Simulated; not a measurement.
# Ionising polonium step by step, Po⁶³⁺ to Po⁸³⁺

Aim: the successive ionisation energies of polonium, each ion in the ground configuration that NIST lists, set against the tabulated values. The LB94 potential has no energy functional, so minus the highest eigenvalue is the estimate.

Program: a radial shooting solver on a logarithmic mesh, Libxc functionals. Level of theory: Dirac Kohn-Sham, LB94 model potential, spin-unpolarised, spherical densities, finite nucleus; open shells fill j = l - 1/2 first. These are calculated values, not measurements, unless marked.

### Step 1. The atom as given

```
element             : polonium (Z = 84)
charges             : 63 to 83
first configuration : [Ar] 3d3
last configuration  : 1s1
```

In the logs a row gives level, spin channel, occupation and eigenvalue; Etot, Ekin, Encl (electron-nucleus), Eh (Hartree) and Exc are energies, all in hartree; err is the last residual, it the number of iterations.

LB94 adds a gradient term to the LDA potential that gives it a −1/r tail. It is a model potential with no energy functional, so Etot and Exc are not given.

### Step 2. Po⁶³⁺, [Ar] 3d3

Input:

```text
Z 84
configuration [Ar] 3d3
relativity Dirac
functional lda,pw
model_potential LB94
spin unpolarised
j_filling energy
nucleus finite rms 5.5628 fm
c 137.035999084
```

Standard output:

```text
1s1/2   1   2.0000       -3603.89190270
2s1/2   1   2.0000        -789.50369497
2p1/2   1   2.0000        -767.56594766
2p3/2   1   4.0000        -675.61571646
3s1/2   1   2.0000        -302.14678973
3p1/2   1   2.0000        -293.28738232
3p3/2   1   4.0000        -270.02983754
3d3/2   1   3.0000        -257.26479213
3d5/2   1   0.0000        -252.06070967
Etot None
Ekin 21868.70883811355
Encl -41887.124361879745
Eh 2166.40664703393
Exc None
err 5.040660882931589e-10
it 13
```

Highest occupied level: 3d3/2 at -7000.5 eV.

From the orbitals of this run (lengths in bohr):

| level | occupation | energy (eV) | <r> | outermost maximum (interpolated) | 90 % within | nodes |
| --- | --- | --- | --- | --- | --- | --- |
| 2s1/2 | 2 | -21483 | 0.06419 | 0.0553 | 0.101 | 1 |
| 2p1/2 | 2 | -20887 | 0.05247 | 0.0402 | 0.0878 | 0 |
| 2p3/2 | 4 | -18384.4 | 0.06146 | 0.0481 | 0.0996 | 0 |
| 3s1/2 | 2 | -8221.8 | 0.1602 | 0.152 | 0.235 | 2 |
| 3p1/2 | 2 | -7980.8 | 0.1501 | 0.140 | 0.225 | 1 |
| 3p3/2 | 4 | -7347.9 | 0.1643 | 0.155 | 0.244 | 1 |
| 3d3/2 | 3 | -7000.5 | 0.1405 | 0.118 | 0.216 | 0 |
| 3d5/2 | 0 | -6858.9 | 0.1449 | 0.122 | 0.221 | 0 |

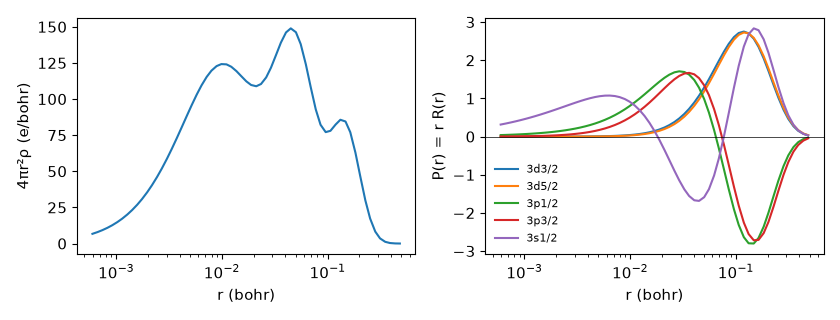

Radial density (left) and radial functions of outer levels (right).

### Step 3. Po⁶⁴⁺, [Ar] 3d2

Settings, as their differences from step 2:

```diff
@@ -1,3 +1,3 @@
 Z 84
-configuration [Ar] 3d3
+configuration [Ar] 3d2 4s0 4p0
 relativity Dirac
```

Standard output:

```text
1s1/2   1   2.0000       -3611.80373513
2s1/2   1   2.0000        -797.20734731
2p1/2   1   2.0000        -775.38811747
2p3/2   1   4.0000        -683.34556726
3s1/2   1   2.0000        -307.78214264
3p1/2   1   2.0000        -299.12659534
3p3/2   1   4.0000        -275.58923258
3d3/2   1   2.0000        -263.39365648
3d5/2   1   0.0000        -258.09682144
4s1/2   1   0.0000        -161.36119957
4p1/2   1   0.0000        -157.67071584
4p3/2   1   0.0000        -148.56820091
Etot None
Ekin 21600.801247443607
Encl -41228.357201299055
Eh 2026.779717417973
Exc None
err 1.3208509323910585e-08
it 14
```

Highest occupied level: 3d3/2 at -7167.3 eV.

### Step 4. Po⁶⁵⁺, [Ar] 3d1

Settings, as their differences from step 3:

```diff
@@ -1,3 +1,3 @@
 Z 84
-configuration [Ar] 3d2 4s0 4p0
+configuration [Ar] 3d1
 relativity Dirac
```

Standard output:

```text
1s1/2   1   2.0000       -3619.81458933
2s1/2   1   2.0000        -805.00010162
2p1/2   1   2.0000        -783.30412071
2p3/2   1   4.0000        -691.16563295
3s1/2   1   2.0000        -313.45099511
3p1/2   1   2.0000        -305.00464510
3p3/2   1   4.0000        -281.18531404
3d3/2   1   1.0000        -269.57500786
3d5/2   1   0.0000        -264.18355587
Etot None
Ekin 21326.00686825367
Encl -40561.36281983324
Eh 1892.0123373785657
Exc None
err 1.5856898615080963e-08
it 13
```

3d3/2 is the highest filled level (-7335.5 eV).

### Step 5. Po⁶⁶⁺, [Ar]

Settings, as their differences from step 4:

```diff
@@ -1,3 +1,3 @@
 Z 84
-configuration [Ar] 3d1
+configuration [Ar]
 relativity Dirac
```

Standard output:

```text
1s1/2   1   2.0000       -3627.92540729
2s1/2   1   2.0000        -812.88297011
2p1/2   1   2.0000        -791.31500857
2p3/2   1   4.0000        -699.07686489
3s1/2   1   2.0000        -319.15050184
3p1/2   1   2.0000        -310.91870101
3p3/2   1   4.0000        -286.81546055
Etot None
Ekin 21044.185890874403
Encl -39886.059579854686
Eh 1762.2254782296493
Exc None
err 1.1785419975950287e-08
it 13
```

3p3/2 is the highest filled level (-7804.6 eV).

### Step 6. Po⁶⁷⁺, [Ne] 3s2 3p5

Settings, as their differences from step 5:

```diff
@@ -1,3 +1,3 @@
 Z 84
-configuration [Ar]
+configuration [Ne] 3s2 3p5
 relativity Dirac
```

Standard output:

```text
1s1/2   1   2.0000       -3636.11761230
2s1/2   1   2.0000        -819.88634756
2p1/2   1   2.0000        -798.58031800
2p3/2   1   4.0000        -706.15102654
3s1/2   1   2.0000        -324.57052775
3p1/2   1   2.0000        -316.54052401
3p3/2   1   3.0000        -292.18539573
Etot None
Ekin 20746.897879412903
Encl -39192.73878328891
Eh 1647.0049501845301
Exc None
err 1.0825038250721421e-08
it 13
```

The top filled level is 3p3/2, -7950.8 eV.

### Step 7. Po⁶⁸⁺, [Ne] 3s2 3p4

Settings, as their differences from step 6:

```diff
@@ -1,3 +1,3 @@
 Z 84
-configuration [Ne] 3s2 3p5
+configuration [Ne] 3s2 3p4
 relativity Dirac
```

Standard output:

```text
1s1/2   1   2.0000       -3644.39027341
2s1/2   1   2.0000        -826.94738752
2p1/2   1   2.0000        -805.90725082
2p3/2   1   4.0000        -713.28405183
3s1/2   1   2.0000        -330.02202769
3p1/2   1   2.0000        -322.20115337
3p3/2   1   2.0000        -297.58856793
Etot None
Ekin 20443.554570338165
Encl -38492.525925499795
Eh 1536.3871714578886
Exc None
err 9.592153765487848e-09
it 13
```

Highest occupied level: 3p3/2 at -8097.8 eV.

### Step 8. Po⁶⁹⁺, [Ne] 3s2 3p3

Settings, as their differences from step 7:

```diff
@@ -1,3 +1,3 @@
 Z 84
-configuration [Ne] 3s2 3p4
+configuration [Ne] 3s2 3p3
 relativity Dirac
```

Standard output:

```text
1s1/2   1   2.0000       -3652.74473144
2s1/2   1   2.0000        -834.06712574
2p1/2   1   2.0000        -813.29675667
2p3/2   1   4.0000        -720.47697025
3s1/2   1   2.0000        -335.50559706
3p1/2   1   2.0000        -327.90184307
3p3/2   1   1.0000        -303.02547943
Etot None
Ekin 20134.017717377144
Encl -37785.310732157464
Eh 1430.436092027984
Exc None
err 8.098824202813827e-09
it 13
```

Highest occupied level: 3p3/2 at -8245.7 eV.

### Step 9. Po⁷⁰⁺, [Ne] 3s2 3p2

Settings, as their differences from step 8:

```diff
@@ -1,3 +1,3 @@
 Z 84
-configuration [Ne] 3s2 3p3
+configuration [Ne] 3s2 3p2
 relativity Dirac
```

Standard output:

```text
1s1/2   1   2.0000       -3661.18276796
2s1/2   1   2.0000        -841.24709384
2p1/2   1   2.0000        -820.75019972
2p3/2   1   4.0000        -727.73130055
3s1/2   1   2.0000        -341.02310949
3p1/2   1   2.0000        -333.64528639
3p3/2   1   0.0000        -308.49784212
Etot None
Ekin 19818.1147104317
Encl -37070.9464984061
Eh 1329.2132632062867
Exc None
err 6.418948258306513e-09
it 13
```

Highest occupied level: 3p1/2 at -9079.0 eV.

### Step 10. Po⁷¹⁺, [Ne] 3s2 3p1

Settings, as their differences from step 9:

```diff
@@ -1,3 +1,3 @@
 Z 84
-configuration [Ne] 3s2 3p2
+configuration [Ne] 3s2 3p1 4s0 3d0
 relativity Dirac
```

Standard output:

```text
1s1/2   1   2.0000       -3670.77361102
2s1/2   1   2.0000        -849.07387073
2p1/2   1   2.0000        -828.87510389
2p3/2   1   4.0000        -735.61060050
3s1/2   1   2.0000        -346.72918398
3p1/2   1   1.0000        -339.62689705
3p3/2   1   0.0000        -314.15576651
4s1/2   1   0.0000        -186.72621207
3d3/2   1   0.0000        -305.40547735
3d5/2   1   0.0000        -299.53137560
Etot None
Ekin 19402.42210405115
Encl -36223.95728809736
Eh 1225.1788815487275
Exc None
err 4.751734784621525e-09
it 13
```

3p1/2 is the highest filled level (-9241.7 eV).

### Step 11. Po⁷²⁺, [Ne] 3s2

Settings, as their differences from step 10:

```diff
@@ -1,3 +1,3 @@
 Z 84
-configuration [Ne] 3s2 3p1 4s0 3d0
+configuration [Ne] 3s2
 relativity Dirac
```

Standard output:

```text
1s1/2   1   2.0000       -3680.46967415
2s1/2   1   2.0000        -856.97652040
2p1/2   1   2.0000        -837.07688886
2p3/2   1   4.0000        -743.56506429
3s1/2   1   2.0000        -352.44270954
Etot None
Ekin 18977.6644929342
Encl -35367.09630021507
Eh 1126.4249216700591
Exc None
err 3.384562240131267e-09
it 13
```

The top filled level is 3s1/2, -9590.5 eV.

### Step 12. Po⁷³⁺, [Ne] 3s1

Settings, as their differences from step 11:

```diff
@@ -1,3 +1,3 @@
 Z 84
-configuration [Ne] 3s2
+configuration [Ne] 3s1 3p0 4s0
 relativity Dirac
```

Standard output:

```text
1s1/2   1   2.0000       -3689.23974371
2s1/2   1   2.0000        -864.41927316
2p1/2   1   2.0000        -844.76035031
2p3/2   1   4.0000        -751.05901030
3s1/2   1   1.0000        -358.06981289
3p1/2   1   0.0000        -351.54522667
3p3/2   1   0.0000        -325.39618527
4s1/2   1   0.0000        -194.06146810
Etot None
Ekin 18535.70003142432
Encl -34491.61146195821
Eh 1039.5540182129275
Exc None
err 1.6083438665567922e-09
it 13
```

The top filled level is 3s1/2, -9743.6 eV.

### Step 13. Po⁷⁴⁺, [Ne]

Settings, as their differences from step 12:

```diff
@@ -1,3 +1,3 @@
 Z 84
-configuration [Ne] 3s1 3p0 4s0
+configuration [Ne] 3s0 3p0
 relativity Dirac
```

Standard output:

```text
1s1/2   1   2.0000       -3698.12286659
2s1/2   1   2.0000        -871.98236397
2p1/2   1   2.0000        -852.54838035
2p3/2   1   4.0000        -758.67542846
3s1/2   1   0.0000        -364.50330563
3p1/2   1   0.0000        -358.21527511
3p3/2   1   0.0000        -331.75318285
Etot None
Ekin 18081.143756588463
Encl -33602.76292924658
Eh 957.6210432791484
Exc None
err 8.583833366690523e-10
it 13
```

Highest occupied level: 2p3/2 at -20645 eV.

### Step 14. Po⁷⁵⁺, [He] 2s2 2p5

Settings, as their differences from step 13:

```diff
@@ -1,3 +1,3 @@
 Z 84
-configuration [Ne] 3s0 3p0
+configuration [He] 2s2 2p5 3s0 3p0
 relativity Dirac
```

Standard output:

```text
1s1/2   1   2.0000       -3717.90099979
2s1/2   1   2.0000        -885.82983331
2p1/2   1   2.0000        -867.96746665
2p3/2   1   3.0000        -773.00302693
3s1/2   1   0.0000        -371.94645499
3p1/2   1   0.0000        -366.22875302
3p3/2   1   0.0000        -339.21676902
Etot None
Ekin 17297.90627100086
Encl -31921.241274949236
Eh 806.5622852508257
Exc None
err 6.163083282217269e-10
it 13
```

2p3/2 is the highest filled level (-21034 eV).

### Step 15. Po⁷⁶⁺, [He] 2s2 2p4

Settings, as their differences from step 14:

```diff
@@ -1,3 +1,3 @@
 Z 84
-configuration [He] 2s2 2p5 3s0 3p0
+configuration [He] 2s2 2p4
 relativity Dirac
```

Standard output:

```text
1s1/2   1   2.0000       -3737.87956417
2s1/2   1   2.0000        -899.73662513
2p1/2   1   2.0000        -883.48933812
2p3/2   1   2.0000        -787.41401189
Etot None
Ekin 16499.162295133647
Encl -30223.136986954065
Eh 669.0897118085325
Exc None
err 4.3902670627742757e-10
it 13
```

2p3/2 is the highest filled level (-21427 eV).

### Step 16. Po⁷⁷⁺, [He] 2s2 2p3

Settings, as their differences from step 15:

```diff
@@ -1,3 +1,3 @@
 Z 84
-configuration [He] 2s2 2p4
+configuration [He] 2s2 2p3 3s0 3p0
 relativity Dirac
```

Standard output:

```text
1s1/2   1   2.0000       -3758.06303689
2s1/2   1   2.0000        -913.69178610
2p1/2   1   2.0000        -899.10849828
2p3/2   1   1.0000        -801.90024158
3s1/2   1   0.0000        -386.97461917
3p1/2   1   0.0000        -382.45161567
3p3/2   1   0.0000        -354.32499192
Etot None
Ekin 15684.74389718584
Encl -28508.398464938804
Eh 545.4422348464974
Exc None
err 3.105458858318833e-10
it 13
```

Highest occupied level: 2p3/2 at -21821 eV.

### Step 17. Po⁷⁸⁺, [He] 2s2 2p2

Settings, as their differences from step 16:

```diff
@@ -1,3 +1,3 @@
 Z 84
-configuration [He] 2s2 2p3 3s0 3p0
+configuration [He] 2s2 2p2
 relativity Dirac
```

Standard output:

```text
1s1/2   1   2.0000       -3778.45827650
2s1/2   1   2.0000        -927.67917860
2p1/2   1   2.0000        -914.81742275
2p3/2   1   0.0000        -816.45012065
Etot None
Ekin 14854.464372613293
Encl -26776.955084248082
Eh 435.8584231365985
Exc None
err 2.141814034149222e-10
it 13
```

Highest occupied level: 2p1/2 at -24893 eV.

### Step 18. Po⁷⁹⁺, [He] 2s2 2p1

Settings, as their differences from step 17:

```diff
@@ -1,3 +1,3 @@
 Z 84
-configuration [He] 2s2 2p2
+configuration [He] 2s2 2p1
 relativity Dirac
```

Standard output:

```text
1s1/2   1   2.0000       -3803.14343310
2s1/2   1   2.0000        -942.50554501
2p1/2   1   1.0000        -931.83200249
2p3/2   1   0.0000        -831.91688482
Etot None
Ekin 13646.660550433724
Encl -24558.559722505204
Eh 328.3709193484874
Exc None
err 1.1843226085247033e-10
it 13
```

The top filled level is 2p1/2, -25356 eV.

### Step 19. Po⁸⁰⁺, [He] 2s2

Settings, as their differences from step 18:

```diff
@@ -1,3 +1,3 @@
 Z 84
-configuration [He] 2s2 2p1
+configuration [He] 2s2 2p0 3s0
 relativity Dirac
```

Standard output:

```text
1s1/2   1   2.0000       -3828.18547572
2s1/2   1   2.0000        -957.16289422
2p1/2   1   0.0000        -948.78248978
2p3/2   1   0.0000        -847.26416168
3s1/2   1   0.0000        -410.24808359
Etot None
Ekin 12411.253432171505
Encl -22311.786405856954
Eh 237.84075226739344
Exc None
err 1.557797795126303e-08
it 12
```

Highest occupied level: 2s1/2 at -26046 eV.

### Step 20. Po⁸¹⁺, [He] 2s1

Settings, as their differences from step 19:

```diff
@@ -1,3 +1,3 @@
 Z 84
-configuration [He] 2s2 2p0 3s0
+configuration [He] 2s1 2p0 3s0
 relativity Dirac
```

Standard output:

```text
1s1/2   1   2.0000       -3848.84707717
2s1/2   1   1.0000        -970.80788633
2p1/2   1   0.0000        -964.31953845
2p3/2   1   0.0000        -861.54273532
3s1/2   1   0.0000        -417.72194416
Etot None
Ekin 11144.780892285196
Encl -20033.753691511956
Eh 173.62070399693687
Exc None
err 9.894616366658534e-09
it 12
```

Highest occupied level: 2s1/2 at -26417 eV.

### Step 21. Po⁸²⁺, [He]

Settings, as their differences from step 20:

```diff
@@ -1,3 +1,3 @@
 Z 84
-configuration [He] 2s1 2p0 3s0
+configuration [He]
 relativity Dirac
```

Standard output:

```text
1s1/2   1   2.0000       -3869.91019224
Etot None
Ekin 9851.31706782971
Encl -17728.396052065556
Eh 123.56830181285255
Exc None
err 9.018410678905556e-09
it 9
```

Highest occupied level: 1s1/2 at -105306 eV.

### Step 22. Po⁸³⁺, 1s1

Settings, as their differences from step 21:

```diff
@@ -1,3 +1,3 @@
 Z 84
-configuration [He]
+configuration 1s1 2s0 2p0
 relativity Dirac
```

Standard output:

```text
1s1/2   1   1.0000       -3924.14485077
2s1/2   1   0.0000       -1006.65060947
2p1/2   1   0.0000       -1005.76572173
2p3/2   1   0.0000        -897.96337102
Etot None
Ekin 4961.930904689286
Encl -8900.548996692076
Eh 31.030101499099043
Exc None
err 1.843398632295714e-10
it 12
```

1s1/2 is the highest filled level (-106781 eV).

### Step 23. All runs together

| species | configuration | −ε(HOMO) (eV) | NIST (eV) | error (%) |
| --- | --- | --- | --- | --- |
| Po⁶³⁺ | [Ar] 3d3 | 7000.5 | 7015 (theory) | -0.2 |
| Po⁶⁴⁺ | [Ar] 3d2 | 7167.3 | 7191 (theory) | -0.3 |
| Po⁶⁵⁺ | [Ar] 3d1 | 7335.5 | 7350 (theory) | -0.2 |
| Po⁶⁶⁺ | [Ar] | 7804.6 | 7810 (theory) | -0.1 |
| Po⁶⁷⁺ | [Ne] 3s2 3p5 | 7950.8 | 7950 (theory) | +0.0 |
| Po⁶⁸⁺ | [Ne] 3s2 3p4 | 8097.8 | 8100 (theory) | -0.0 |
| Po⁶⁹⁺ | [Ne] 3s2 3p3 | 8245.7 | 8240 (theory) | +0.1 |
| Po⁷⁰⁺ | [Ne] 3s2 3p2 | 9079.0 | 9050 (theory) | +0.3 |
| Po⁷¹⁺ | [Ne] 3s2 3p1 | 9241.7 | 9220 (theory) | +0.2 |
| Po⁷²⁺ | [Ne] 3s2 | 9590.5 | 9550 (theory) | +0.4 |
| Po⁷³⁺ | [Ne] 3s1 | 9743.6 | 9710 (theory) | +0.3 |
| Po⁷⁴⁺ | [Ne] | 20645 | 20670 (theory) | -0.1 |
| Po⁷⁵⁺ | [He] 2s2 2p5 | 21034 | 21050 (theory) | -0.1 |
| Po⁷⁶⁺ | [He] 2s2 2p4 | 21427 | 21470 (theory) | -0.2 |
| Po⁷⁷⁺ | [He] 2s2 2p3 | 21821 | 21860 (theory) | -0.2 |
| Po⁷⁸⁺ | [He] 2s2 2p2 | 24893 | 24860 (theory) | +0.1 |
| Po⁷⁹⁺ | [He] 2s2 2p1 | 25356 | 25360 (theory) | -0.0 |
| Po⁸⁰⁺ | [He] 2s2 | 26046 | 25990 (theory) | +0.2 |
| Po⁸¹⁺ | [He] 2s1 | 26417 | 26390.4 (theory) | +0.1 |
| Po⁸²⁺ | [He] | 105306 | 105064.3 (theory) | +0.2 |
| Po⁸³⁺ | 1s1 | 106781 | 106983.4 (theory) | -0.2 |

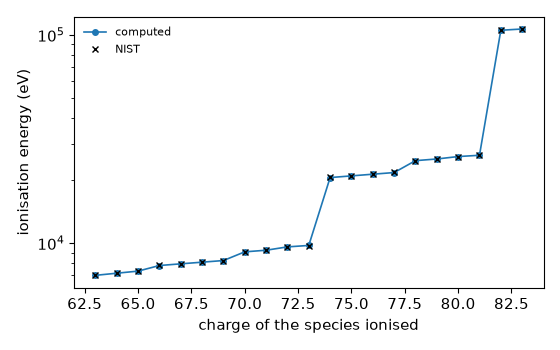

Ionisation energy against charge, on a logarithmic scale.

**Reading.** Reference values: NIST Atomic Spectra Database (exp. measured, semi-emp. semi-empirical, theory a theoretical value adopted there). The steepest step, after dividing by the final charge, comes at Po⁸²⁺ in [He], where the value goes from 26417 to 105306 eV. There the highest level belongs to another shell. Spin polarisation and multiplet splitting are left out.

Cost: 21 timed runs behind this took 0.01 to 0.06 s of wall time each (median 0.03 s), on one thread (processor not recorded).
